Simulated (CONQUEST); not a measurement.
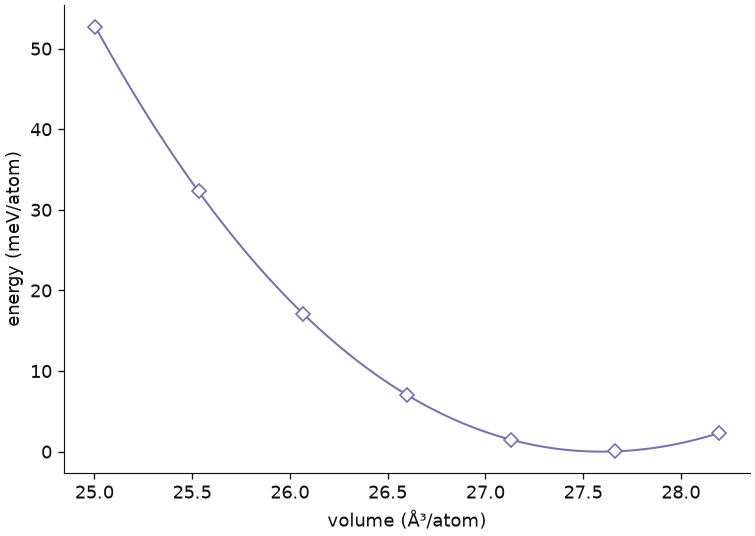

The picture above shows the energy against volume.

Calculation (CONQUEST 1.3): DFT in numerical atomic orbitals with pseudopotentials, no spin polarisation; energies at scaled volumes of the given cell, shape and fractions fixed, counted from the fit's minimum, third-order Birch-Murnaghan fit. Level: PBE.

> For which of these solids was it computed?
A. Zn, Fm-3m (No. 225)
B. SbAs, R3m (No. 160)
C. Pd, Fm-3m (No. 225)
D. BN, P6_3mc (No. 186)

B, SbAs: energy from 0.11 meV/atom to 52.73 meV/atom, V0 27.6 Å³/atom, B0 58.9 GPa. The others give: BN, energy from 0.07 meV/atom to 30.99 meV/atom, V0 5.99 Å³/atom, B0 368 GPa; Pd, energy from 1 meV/atom to 110 meV/atom, V0 15.46 Å³/atom, B0 171 GPa; Zn, energy from −0.15 meV/atom to 40.94 meV/atom, V0 15.85 Å³/atom, B0 65.1 GPa.

For BN, limits of the calculation: shape and atomic fractions are frozen while scaling, which makes layered, chain and framework solids too stiff.

For SbAs, limits of the calculation: shape and atomic fractions are frozen while scaling, which makes layered, chain and framework solids too stiff.

Time and hardware: 4 timed runs behind this (PBE equation of state) took 4 to 30 min of wall time each, on one thread of various AMD EPYC and Intel Xeon processors. The hosts were shared with other jobs.
